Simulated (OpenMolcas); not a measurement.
## Mn²⁺: multiconfigurational calculation

- system: Mn²⁺, among 8 point charges of −1.6 e at 2 Å, cube (Oh), whose field is part of the energies.
- method: state-averaged SS-CASPT2, IPEA shift 0.25, imaginary shift 0.1 hartree, closed shells 3s 3p correlated, active space 5 electrons in the shell 3d, basis ANO-RCC-VDZP, DKH2 scalar Hamiltonian, spin-orbit coupling by RASSI with atomic mean-field integrals (OpenMolcas)

Output (extracts):
```
--- CASPT2 ---
Orbital specifications:
      -----------------------

      Symmetry species                           1   2
                                                ag  au
      Frozen orbitals                            2   3
      Inactive orbitals                          1   3
      Active orbitals                            5   0
      Secondary orbitals                         7  13
      Deleted orbitals                           0   0
      Number of basis functions                 15  19
Type of calculation                        SS-CASPT2
      Fock operator                              state-specific
      IPEA shift                                 0.25
      Real shift                                 0.00
      Imaginary shift                            0.10
      The input orbitals will be transformed to quasi-canonical
Reference energy:       -1163.3828063236
      E2 (Non-variational):      -0.3099184172
      Shift correction:          -0.0001425568
      E2 (Variational):          -0.3100609740
      Total energy:           -1163.6928672976
      Residual norm:              0.0000002291
      Reference weight:           0.94577
      Contributions to the CASPT2 correlation energy
      Active & Virtual Only:         -0.0691201869
      One Inactive Excited:          -0.1520475471
      Two Inactive Excited:          -0.0887506832
::    CASPT2 Root  1     Total energy:  -1163.69286730
--- CASPT2 ---
Orbital specifications:
      -----------------------

      Symmetry species                           1   2
                                                ag  au
      Frozen orbitals                            2   3
      Inactive orbitals                          1   3
      Active orbitals                            5   0
      Secondary orbitals                         7  13
      Deleted orbitals                           0   0
      Number of basis functions                 15  19
Type of calculation                        SS-CASPT2
      Fock operator                              state-specific
      IPEA shift                                 0.25
      Real shift                                 0.00
      Imaginary shift                            0.10
      The input orbitals will be transformed to quasi-canonical
Reference energy:       -1163.2510436642
      E2 (Non-variational):      -0.3269087175
      Shift correction:          -0.0001678855
      E2 (Variational):          -0.3270766030
      Total energy:           -1163.5781202672
      Residual norm:              0.0000001981
      Reference weight:           0.94115
      Contributions to the CASPT2 correlation energy
      Active & Virtual Only:         -0.0785400749
      One Inactive Excited:          -0.1560988630
      Two Inactive Excited:          -0.0922697797
Reference energy:       -1163.2510436642
      E2 (Non-variational):      -0.3268661216
      Shift correction:          -0.0001675867
      E2 (Variational):          -0.3270337084
      Total energy:           -1163.5780773725
      Residual norm:              0.0000001773
      Reference weight:           0.94117
      Contributions to the CASPT2 correlation energy
      Active & Virtual Only:         -0.0785263922
      One Inactive Excited:          -0.1560805795
      Two Inactive Excited:          -0.0922591499
::    CASPT2 Root  1     Total energy:  -1163.57812027
::    CASPT2 Root  2     Total energy:  -1163.57807737
::    CASPT2 Root  3     Total energy:  -1163.57715050
::    CASPT2 Root  4     Total energy:  -1163.56595658
::    CASPT2 Root  5     Total energy:  -1163.56586535
::    CASPT2 Root  6     Total energy:  -1163.56589270
::    CASPT2 Root  7     Total energy:  -1163.56340409
::    CASPT2 Root  8     Total energy:  -1163.56360610
::    CASPT2 Root  9     Total energy:  -1163.56361783
::    CASPT2 Root 10     Total energy:  -1163.54061578
::    CASPT2 Root 11     Total energy:  -1163.54063355
::    CASPT2 Root 12     Total energy:  -1163.54076565
::    CASPT2 Root 13     Total energy:  -1163.52926845
::    CASPT2 Root 14     Total energy:  -1163.52918615
::    CASPT2 Root 15     Total energy:  -1163.52985682
::    CASPT2 Root 16     Total energy:  -1163.53821680
::    CASPT2 Root 17     Total energy:  -1163.53822713
::    CASPT2 Root 18     Total energy:  -1163.48847452
::    CASPT2 Root 19     Total energy:  -1163.47609529
::    CASPT2 Root 20     Total energy:  -1163.47609153
::    CASPT2 Root 21     Total energy:  -1163.47601379
::    CASPT2 Root 22     Total energy:  -1163.47045379
::    CASPT2 Root 23     Total energy:  -1163.47060774
::    CASPT2 Root 24     Total energy:  -1163.47047679
--- CASPT2 ---
Orbital specifications:
      -----------------------

      Symmetry species                           1   2
                                                ag  au
      Frozen orbitals                            2   3
      Inactive orbitals                          1   3
      Active orbitals                            5   0
      Secondary orbitals                         7  13
      Deleted orbitals                           0   0
      Number of basis functions                 15  19
Type of calculation                        SS-CASPT2
      Fock operator                              state-specific
      IPEA shift                                 0.25
      Real shift                                 0.00
      Imaginary shift                            0.10
      The input orbitals will be transformed to quasi-canonical
Reference energy:       -1163.1948860639
      E2 (Non-variational):      -0.3273394062
      Shift correction:          -0.0001653357
      E2 (Variational):          -0.3275047419
      Total energy:           -1163.5223908058
      Residual norm:              0.0000004097
      Reference weight:           0.94192
      Contributions to the CASPT2 correlation energy
      Active & Virtual Only:         -0.0779729474
      One Inactive Excited:          -0.1608896394
      Two Inactive Excited:          -0.0884768194
Reference energy:       -1163.1948860639
      E2 (Non-variational):      -0.3275588841
      Shift correction:          -0.0001666421
      E2 (Variational):          -0.3277255262
      Total energy:           -1163.5226115901
      Residual norm:              0.0000004127
      Reference weight:           0.94177
      Contributions to the CASPT2 correlation energy
      Active & Virtual Only:         -0.0781004522
      One Inactive Excited:          -0.1609449943
      Two Inactive Excited:          -0.0885134376
::    CASPT2 Root  1     Total energy:  -1163.52239081
::    CASPT2 Root  2     Total energy:  -1163.52261159
::    CASPT2 Root  3     Total energy:  -1163.52233012
::    CASPT2 Root  4     Total energy:  -1163.51435384
::    CASPT2 Root  5     Total energy:  -1163.51445041
::    CASPT2 Root  6     Total energy:  -1163.51372283
::    CASPT2 Root  7     Total energy:  -1163.51525732
::    CASPT2 Root  8     Total energy:  -1163.51002545
::    CASPT2 Root  9     Total energy:  -1163.50962880
::    CASPT2 Root 10     Total energy:  -1163.50968441
::    CASPT2 Root 11     Total energy:  -1163.50568608
::    CASPT2 Root 12     Total energy:  -1163.50564428
::    CASPT2 Root 13     Total energy:  -1163.50433941
::    CASPT2 Root 14     Total energy:  -1163.50251303
::    CASPT2 Root 15     Total energy:  -1163.50235934
::    CASPT2 Root 16     Total energy:  -1163.50236407
::    CASPT2 Root 17     Total energy:  -1163.49730059
::    CASPT2 Root 18     Total energy:  -1163.49719733
::    CASPT2 Root 19     Total energy:  -1163.48921495
::    CASPT2 Root 20     Total energy:  -1163.48925591
::    CASPT2 Root 21     Total energy:  -1163.48919312
::    CASPT2 Root 22     Total energy:  -1163.47936364
::    CASPT2 Root 23     Total energy:  -1163.47891237
::    CASPT2 Root 24     Total energy:  -1163.47938158
::    CASPT2 Root 25     Total energy:  -1163.47466518
::    CASPT2 Root 26     Total energy:  -1163.47064013
::    CASPT2 Root 27     Total energy:  -1163.47064146
::    CASPT2 Root 28     Total energy:  -1163.47061731
::    CASPT2 Root 29     Total energy:  -1163.46697654
::    CASPT2 Root 30     Total energy:  -1163.46710379
```

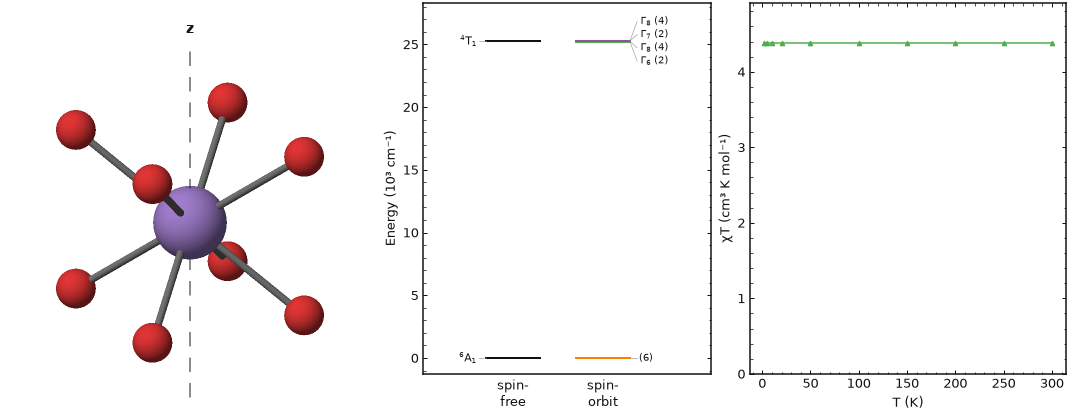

Fig. 1: Mn²⁺ (3d⁵) among 8 point charges of −1.6 e at 2 Å, arranged as: cube (Oh), with its levels and susceptibility. Labels give the representation in O, Td, D4 or D3 as the site allows (double group for half-integer spin) where it could be assigned and, in brackets, the degeneracy; spin-free states, where drawn, share the zero of the spin-orbit levels. Powder susceptibility by Van Vleck's formula. The ground level is 6-fold degenerate, 100 % from states of spin multiplicity 6. The next level lies at 25,200 cm⁻¹ (Γ₆). The lowest spin-free state is ⁶A₁, from the free-ion S term. χT is 4.39 cm³ K mol⁻¹ at 2 K and 4.39 at 300 K, an effective moment of 5.92 μB.

Input:
```
&GATEWAY
Coord
1

Mn 0.0 0.0 0.0
Basis=ANO-RCC-VDZP
Group=XYZ
NoMove
AngMom=0.0 0.0 0.0
AMFI
XField
4 Angstrom 0
1.154701 1.154701 1.154701 -1.600000
1.154701 1.154701 -1.154701 -1.600000
1.154701 -1.154701 1.154701 -1.600000
1.154701 -1.154701 -1.154701 -1.600000
&SEWARD
&RASSCF
FileOrb=start.orb
Symmetry=1
Spin=6
nActEl=5 0 0
Inactive=3 6
Ras2=5 0
CIRoot=1 1 1
SDav=1
CIMx=300
Iter=120 100
PrWF=0.3
OrbListing=Nothing
MaxOrb=0
>>> COPY $Project.JobIph JOB001
&RASSCF
FileOrb=start.orb
Symmetry=1
Spin=4
nActEl=5 0 0
Inactive=3 6
Ras2=5 0
CIRoot=24 24 1
SDav=24
CIMx=300
Iter=120 100
PrWF=0.3
OrbListing=Nothing
MaxOrb=0
>>> COPY $Project.JobIph JOB002
&RASSCF
FileOrb=start.orb
Symmetry=1
Spin=2
nActEl=5 0 0
Inactive=3 6
Ras2=5 0
CIRoot=75 75 1
SDav=75
CIMx=300
Iter=120 100
PrWF=0.3
OrbListing=Nothing
MaxOrb=0
>>> COPY $Project.JobIph JOB003
&RASSI
NrOfJobIphs=3 1 24 75
1
1 2 3 4 5 6 7 8 9 10 11 12 13 14 15 16 17 18 19 20 21 22 23 24
1 2 3 4 5 6 7 8 9 10 11 12 13 14 15 16 17 18 19 20 21 22 23 24 25 26 27
28 29 30 31 32 33 34 35 36 37 38 39 40 41 42 43 44 45 46 47 48 49 50 51
52 53 54 55 56 57 58 59 60 61 62 63 64 65 66 67 68 69 70 71 72 73 74 75
IphNames
JOB001
JOB002
JOB003
EJob
SpinOrbit
DIPRint=1.0
SOCoupling=1000.0
Subsets=2
Property=9
'ANGMOM' 1 'ANGMOM' 2 'ANGMOM' 3 'MLTPL  1' 1 'MLTPL  1' 2 'MLTPL  1' 3
'AMFI' 1 'AMFI' 2 'AMFI' 3
SOProperty=3
'ANGMOM' 1 'ANGMOM' 2 'ANGMOM' 3
>>> COPY JOB001 $Project.JobIph
&CASPT2
Multistate=1 1
Frozen=2 3
IPEA=0.25
Imaginary=0.1
MaxIter=60
WThr=0.0 0.3 0.05
PrWF=0.5
NoMix
>>> COPY JOB002 $Project.JobIph
&CASPT2
Multistate=24 1 2 3 4 5 6 7 8 9 10 11 12 13 14 15 16 17 18 19 20 21 22
23 24
NoMult
Frozen=2 3
IPEA=0.25
Imaginary=0.1
MaxIter=60
WThr=0.0 0.3 0.05
PrWF=0.5
NoMix
>>> COPY JOB003 $Project.JobIph
&CASPT2
Multistate=75 1 2 3 4 5 6 7 8 9 10 11 12 13 14 15 16 17 18 19 20 21 22
23 24 25 26 27 28 29 30 31 32 33 34 35 36 37 38 39 40 41 42 43 44 45 46
47 48 49 50 51 52 53 54 55 56 57 58 59 60 61 62 63 64 65 66 67 68 69 70
71 72 73 74 75
NoMult
Frozen=2 3
IPEA=0.25
Imaginary=0.1
MaxIter=60
WThr=0.0 0.3 0.05
PrWF=0.5
NoMix
```

The file start.orb holds starting orbitals from an earlier step. A driver script formed the levels outside the program, from RASSI's spin-orbit matrix and the CASPT2 energies (for multi-state variants, the effective Hamiltonian), averaged over the components of each term or state. The log and the time are those of the CASPT2 step.

Command:
```bash
OMP_NUM_THREADS=1 MOLCAS_MEM=1689 MOLCAS_PROJECT=a pymolcas a.inp > a.log  # once for each step of the input, in one work folder
```

Summary:

- outcome: converged; degenerate states are split by up to 213 cm⁻¹
- energy of the lowest spin-free term: −1163.69287 hartree
- energy of the lowest spin-orbit level: −1163.69294 hartree
- CASPT2 correlation energy: −0.3101 hartree
- largest spread among components of a term: 212.8 cm⁻¹
- lowest reference weight: 0.930
- hardware: 1 CPU thread, shared host
- wall time: 3.7 s

Notes:

The components of ⁴T1, which symmetry makes degenerate, are split by 213 cm⁻¹ in CASPT2, and those of 8 more by over 50 cm⁻¹. This is an artefact; the levels of such states rest on averages and are uncertain by about as much. Limits: point charges lack covalency, field too small at true ligand charges; small active space favours high spin, ground spin may be wrong.
